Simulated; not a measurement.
## G0W0 on several functionals: YF3 (Pnma)

Aim: G0W0 for YF3 (Pnma) on several starting functionals, at one mesh, band count and screening cutoff.

Method: G0W0 on several functionals, plane waves, PAW.

## (1) The structure

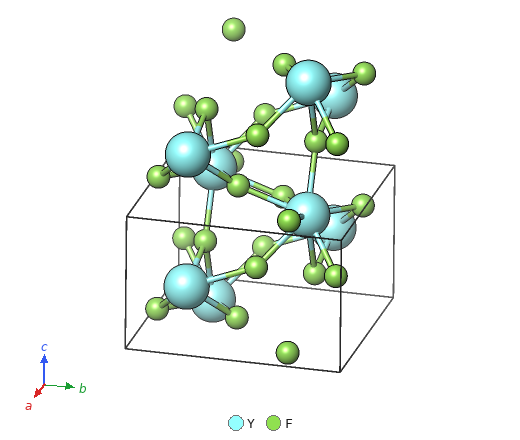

Start, viewed slightly off an axis; yttrium teal, fluorine green. 1×1×2 cells are drawn. Bonds to atoms that aren't drawn are left out.

As a file:

```xyz
16
Lattice="6.3537 0.0000 0.0000 0.0000 6.8545 0.0000 0.0000 0.0000 4.3953" Properties=species:S:1:pos:R:3 pbc="T T T"
Y     2.3337    1.7136    0.2598
Y     0.8431    5.1409    2.4574
Y     5.5106    1.7136    1.9379
Y     4.0200    5.1409    4.1355
F     3.3211    1.7136    2.5976
F     6.2095    5.1409    0.4000
F     0.1442    1.7136    3.9953
F     3.0326    5.1409    1.7977
F     1.0496    0.4407    1.6504
F     2.1272    6.4138    3.8481
F     4.2265    2.9865    0.5472
F     5.3041    3.8680    2.7449
F     5.3041    6.4138    2.7449
F     4.2265    0.4407    0.5472
F     2.1272    3.8680    3.8481
F     1.0496    2.9865    1.6504
```

The cell and positions come from the Crystallography Open Database and are kept as given unless a step says otherwise. The default PAW set here is soft_2. Its files were made with PBE.

## (2) G0W0 on LDA

Now the one-shot GW correction: screening in the RPA, then the self-energy of the levels asked for.

This step: G0W0 on LDA, plane waves, PAW.

input.yaml reads:

```yaml
crystal:
  lattice:
    - [6.3537, 0.0, 0.0]
    - [0.0, 6.8545, 0.0]
    - [0.0, 0.0, 4.3953]
  atoms:
    - { symbol: "Y", position: [0.3673, 0.25, 0.0591] }
    - { symbol: "Y", position: [0.1327, 0.75, 0.5591] }
    - { symbol: "Y", position: [0.8673, 0.25, 0.4409] }
    - { symbol: "Y", position: [0.6327, 0.75, 0.9409] }
    - { symbol: F, position: [0.5227, 0.25, 0.591] }
    - { symbol: F, position: [0.9773, 0.75, 0.091] }
    - { symbol: F, position: [0.0227, 0.25, 0.909] }
    - { symbol: F, position: [0.4773, 0.75, 0.409] }
    - { symbol: F, position: [0.1652, 0.0643, 0.3755] }
    - { symbol: F, position: [0.3348, 0.9357, 0.8755] }
    - { symbol: F, position: [0.6652, 0.4357, 0.1245] }
    - { symbol: F, position: [0.8348, 0.5643, 0.6245] }
    - { symbol: F, position: [0.8348, 0.9357, 0.6245] }
    - { symbol: F, position: [0.6652, 0.0643, 0.1245] }
    - { symbol: F, position: [0.3348, 0.5643, 0.8755] }
    - { symbol: F, position: [0.1652, 0.4357, 0.3755] }
kpoints:
  mp_grid: { grid: [2, 2, 4] }
hamiltonian:
  xc: lda
scf:
  occupations: { method: fixed }
gw:
  n_empty_bands: 798
  ecut_chi: 150.0
  qp_bands: [v4, c4]
  qp_kpoints: band_edges
  screening: { model: contour_deformation }
```

Launch:

```sh
dft run input.yaml --threads 3 --pin off --max-ram 64512MiB --backend cuda --events-out ev --progress --plain --runs-dir out --devices 1 --max-vram 24GiB  # rebuilt from the run's record
```

Numbers of over 12 decimals in the logs are rounded to 6 here.

The log of the run:

```text
GPUs: using 1 of 1 available (devices: 1).
Engine: dft, x86_64-unknown-linux-gnu
Pseudopotentials: kind: paw
Pseudopotential: Y, paw, valence charge 11, recommended cutoff 420 eV (normal), Y.paw
Pseudopotential: F, paw, valence charge 7, recommended cutoff 420 eV (normal), F.paw
Functional definition: SPW92
  exchange = slater_x
  correlation = pw_c
device memory: the entry about to start is reckoned to put 3.8 GiB on a device that reports 66.9 GiB free (of which the cap on the GPU budget leaves the run 24.0 GiB)
GPU FFT provider: cuFFT
GPU libraries: cuBLAS 13.8.2, cuFFT 12.4.0, cuSOLVER 12.3.4
Crystal: 16 atoms, lattice volume = 191.422 Å³
Basis set: ecut = 420 eV, 3753 PW (Γ)
Bands: 80, of which v1, the nominal top of the filled ones, is band 64 counted from 1 (63 counted from 0)
Symmetry: 8 space group operations
Space group: Pnma (ITA 62), of the structure as read, at distance tolerance 5.8e-5 Å
k-points: 12 of 16
Non-local potential: Y, projectors of the file, l = 0: 3, l = 1: 2, l = 2: 2, l = 3: 1
Non-local potential: F, projectors of the file, l = 0: 2, l = 1: 2, l = 2: 1
PAW form: soft (Blöchl's): semilocal exchange-correlation on the pseudo side does not see the compensation charge
PAW frozen core: Y, regenerated for the run's functional, and the local potential with it (the file was generated under x = pbe(κ = 0.804, μ = 0.219515), c = pbe(β = 0.066725))
PAW frozen core: F, regenerated for the run's functional, and the local potential with it (the file was generated under x = pbe(κ = 0.804, μ = 0.219515), c = pbe(β = 0.066725))
PAW one-centre angular grid: Y, 590 points (default); XC on 64 Gauss nodes
PAW one-centre angular grid: F, 110 points (default); XC on 64 Gauss nodes
Initial density: superposition of atomic densities (neutral atoms: chi_scale 0, normalization atom), corrected by the library's trained network
Initial wavefunctions: pseudopotential atomic-orbital guess
GPU buffer pool allocated for 64800 grid points (all kernels)
GPU transforms: local potential and band sums: pruned to the plane-wave sphere, on 45×45×30
Functional: x = slater, c = lda
SCF iter   1: F=—  HF=-24541.565393 eV  |F-HF|=—  |Δ(HF+E_count)|=         —  Δρ=2.28e-2  dr2=6.96e-1  ethr=1.77e-3  ⟨swp⟩=4.8  Hψ=3069  notcnv=0  defer=160
preconditioner: auto → Resta (q_TF=auto, 2.551 Å⁻¹)  ε∞=3.9  [insulator: Δε(μ)=7.379 eV  Ē_g=17.324 eV  n_scr=54 (ndim 8)  ℏωp=29.4 eV  f_vac=0.033  ε∞_Penn≈3.9]
SCF iter   2: F=—  HF=-24541.375336 eV  |F-HF|=—  |Δ(HF+E_count)|=   1.90e-1  Δρ=5.58e-3  dr2=1.54e-2  ethr=5.44e-4  ⟨swp⟩=2.0  Hψ=1567  notcnv=0  defer=159
SCF iter   3: F=—  HF=-24541.371924 eV  |F-HF|=—  |Δ(HF+E_count)|=   3.41e-3  Δρ=2.44e-3  dr2=4.93e-3  ethr=1.20e-5  ⟨swp⟩=2.0  Hψ=1308  notcnv=0  defer=162
SCF iter   4: F=—  HF=-24541.370954 eV  |F-HF|=—  |Δ(HF+E_count)|=   9.70e-4  Δρ=5.44e-4  dr2=3.16e-4  ethr=3.85e-6  ⟨swp⟩=1.0  Hψ=846  notcnv=0  defer=152
SCF iter   5: F=—  HF=-24541.370904 eV  |F-HF|=—  |Δ(HF+E_count)|=   4.93e-5  Δρ=1.26e-4  dr2=2.39e-5  ethr=2.47e-7  ⟨swp⟩=2.0  Hψ=1278  notcnv=0  defer=116
SCF iter   6: F=—  HF=-24541.370906 eV  |F-HF|=—  |Δ(HF+E_count)|=   2.21e-6  Δρ=2.23e-5  dr2=1.12e-6  ethr=1.86e-8  ⟨swp⟩=2.2  Hψ=1274  notcnv=0  defer=114
SCF iter   7: F=-24541.370907 eV  HF=-24541.370907 eV  |F-HF|=5.20e-9  |Δ(HF+E_count)|=   3.46e-7  Δρ=4.60e-6  dr2=4.02e-8  ethr=7.81e-11  ⟨swp⟩=9.8  Hψ=3153  notcnv=0
SCF 1 converged in 7 iterations: F = -24541.370907 eV  dr2 = 4.02e-8
  greatest PAW one-centre occupation: 0.993 electrons in one spin orbital (limit 2), on the Y atom at site 3 (counted from 0), in its partial waves of l = 0
device memory: the entry about to start is reckoned to put 4.8 GiB (of the 4.9 GiB reckoned in all, the device holds 0.1 GiB already) on a device that reports 66.8 GiB free (of which the cap on the GPU budget leaves the run 23.9 GiB)
NSCF: frozen V_eff on 12 k-points
the band table was solved once the SCF had ended and its energy, with any forces and stress, was formed, with the checks that follow a solve (3385 applications of the Hamiltonian). They found nothing against the state; the energy, forces and stress were not computed again (output.eigenvalues in the input reference)
device memory: the entry about to start is reckoned to put 7.3 GiB on a device that reports 66.8 GiB free (of which the cap on the GPU budget leaves the run 24.0 GiB)
NSCF: frozen V_eff on 12 k-points
G₀W₀ screening: q 1/12
[... further progress lines ...]
SCF converged after 7 iterations
Free energy (F): -24541.370907 eV
Harris-Foulkes:  -24541.370907 eV  (|F-HF|=5.20e-9)
Internal energy: -24541.370907 eV  (E = F + TS)
E sigma→0 (E₀):  -24541.370907 eV
Fermi energy:    5.123785 eV
--- Per-component energies (eV) ---
  E_band       = -685.339536
  E_kinetic    = 3683.617191
  E_local      = -8226.346342  (includes V_loc(G=0)·N_el)
  E_nonlocal   = 1121.424217
  E_hartree    = 2889.773437
  E_xc         = -1628.362905
  E_vxc        = -2013.075275  (∫ρ·V_xc dr)
  E_paw        = -13147.648523  (= ΣΔE_a)
  E_vpaw       = -1030.535577  (= ΣTr[D̂ρ^β])
  E_aug_tail   = 0.024561  (compensation charges beyond the density's cutoff)
  E_ewald      = -9236.529907
  E_core_change = 2.677364  (= ΣΔE_core)
  E_smearing   = -0.000000  (= −TS)
  E_closure    = 0.000000  (closes the sum)
  Σ components = -24541.370907   (vs F -24541.370907, Δ=0.00e0)
--- Band table (eV; the first three rows and the last of 12) ---
  k-point 0: bands = [... 60 lower, 4.9652, 5.0178, 5.0298, 5.0621, 12.8035, 13.2419, 13.3040, 13.4045, ... 12 higher]
  k-point 1: bands = [... 60 lower, 4.7546, 4.8577, 5.0677, 5.0789, 13.0098, 13.2147, 13.2900, 13.3706, ... 12 higher]
  k-point 2: bands = [... 60 lower, 4.6950, 4.6950, 5.1238, 5.1238, 12.8852, 12.8852, 13.3411, 13.3411, ... 12 higher]
  k-point 11: bands = [... 60 lower, 4.9040, 4.9040, 4.9040, 4.9040, 13.2325, 13.2325, 13.2325, 13.2325, ... 12 higher]
--- G₀W₀: contour deformation, 5 samples at zero and on the imaginary axis and 0 off it, 16 q-points, 798 empty bands' worth ---
  eigenvalues of the whole cell's RPA ε∞ on this k-mesh (on a slab, of 1 + 4πα/V) = 2.6040, 2.6599, 2.7404; static W/v taken at q = 0 is 0.373103
  bands read: the sum over 862 bands ends inside a degenerate multiplet in 3 slots, whose members it reads at an even weight; the widest, k=9: bands 861 to 864 (counted from 1) at 2/4 each
  gw.qp_kpoints: band_edges: 12 of 12 stored k-points solved, in 1 pass; an edge of the gap read off the rows below is read off those points alone
    ik  band        ε_KS         Σx   Σc(E_QP)       V_xc       Z   E_QP_lin       E_QP  E_QP is
     0    61      4.9652   -32.0003     6.0164   -24.1722  0.7810     3.1178     3.1535  root
     0    62      5.0178   -32.2099     5.8729   -24.5868  0.7839     3.2360     3.2677  root
     0    63      5.0298   -32.2442     6.0330   -24.4147  0.7825     3.1992     3.2333  root
     0    64      5.0621   -32.2225     5.8111   -24.6928  0.7855     3.3140     3.3436  root
     0    65     12.8035    -8.0023    -4.2655   -14.0274  0.8612    14.5824    14.5631  root
     0    66     13.2419    -9.4402    -4.6901   -16.2239  0.8484    15.3681    15.3354  root
     0    67     13.3040   -10.4819    -4.5723   -17.1604  0.8472    15.4418    15.4101  root
     0    68     13.4045   -10.8426    -4.5160   -17.4861  0.8422    15.5660    15.5319  root
     1    61      4.7546   -31.7868     6.0157   -23.9439  0.7815     2.8909     2.9274  root
     1    62      4.8577   -31.9825     5.8921   -24.3110  0.7831     3.0449     3.0783  root
     1    63      5.0677   -32.1702     6.0115   -24.3651  0.7815     3.2397     3.2742  root
     1    64      5.0789   -32.2491     6.0156   -24.4434  0.7825     3.2549     3.2887  root
     1    65     13.0098    -9.2991    -4.5725   -15.9077  0.8494    15.0761    15.0460  root
     1    66     13.2147    -9.0119    -4.7717   -15.8681  0.8482    15.3326    15.2992  root
     1    67     13.2900    -9.6423    -4.6562   -16.3933  0.8476    15.4175    15.3847  root
     1    68     13.3706    -9.7495    -4.5976   -16.4171  0.8470    15.4726    15.4406  root
     2    61      4.6950   -31.8831     5.8228   -24.2943  0.7845     2.8966     2.9289  root
     2    62      4.6950   -31.8831     5.8228   -24.2943  0.7845     2.8966     2.9289  root
     2    63      5.1238   -32.2484     6.0444   -24.4048  0.7815     3.2899     3.3246  root
     2    64      5.1238   -32.2484     6.0444   -24.4048  0.7815     3.2899     3.3246  root
     2    65     12.8852    -9.1640    -4.6874   -15.9303  0.8500    14.9956    14.9641  root
     2    66     12.8852    -9.1640    -4.6874   -15.9303  0.8500    14.9956    14.9641  root
     2    67     13.3411   -10.0083    -4.6790   -16.8115  0.8461    15.4992    15.4653  root
     2    68     13.3411   -10.0083    -4.6790   -16.8115  0.8461    15.4992    15.4653  root
[...]
11    61      4.9040   -31.9417     6.0201   -24.1074  0.7810     3.0539     3.0898  root
    11    62      4.9040   -31.9417     6.0201   -24.1074  0.7810     3.0539     3.0898  root
    11    63      4.9040   -31.9417     6.0201   -24.1074  0.7810     3.0539     3.0898  root
    11    64      4.9040   -31.9417     6.0201   -24.1074  0.7810     3.0539     3.0898  root
    11    65     13.2325    -9.9121    -4.6700   -16.6992  0.8456    15.3836    15.3496  root
    11    66     13.2325    -9.9121    -4.6700   -16.6992  0.8456    15.3836    15.3496  root
    11    67     13.2325    -9.9121    -4.6700   -16.6992  0.8456    15.3836    15.3496  root
    11    68     13.2325    -9.9121    -4.6700   -16.6992  0.8456    15.3836    15.3496  root
```

Run time: 27 s. Hardware: 1 × NVIDIA H100 80GB HBM3 (shared by 3 runs) with 3 threads of AMD EPYC 7R13 (Zen 3), shared host; peak memory 2.5 GiB.

The column dr2 measures how far the density is from self-consistency, as an energy; F and HF (Harris–Foulkes) agree once it is small.

This step gave:

- bands summed: 862
- RPA ε∞ on this mesh (eigenvalues): 2.604, 2.660, 2.740
- plane waves in the screening matrix: 793
- q-points in the mesh: 16
- G0W0 gap on the mesh: 11.22 eV
- k of the valence top: 0, 0, 0
- k of the conduction bottom: 0, 0, 0
- starting gap on the mesh: 7.680 eV
- Z at the valence top: 0.7855
- Z at the conduction bottom: 0.8612
- least direct G0W0 gap on the computed points: 11.22 eV

The gap on the mesh goes from 7.68 eV to 11.22 eV, a correction of +3.54 eV, though a band edge has moved to another state.

[end of part 1 of 2]

[Paths, hosts, dates, memory and timing lines, banners, echoed tables and standing remarks are left out of the program output.]

[Logs are printed without paths, hosts, clocks, repeated set-up lines and the standing remarks that a program may print on its own settings, such as how far it seeks lower states.]

[Runs of the session that timed out or met a known fault of the program may be left out.]

[Cells called generated may have been cut or substituted from an entry of the Crystallography Open Database or the Materials Project.]

[Hosts, paths, dates, database ids (printed as entryN), source tags and the programs' standing remarks are cut or masked in the printed files.]
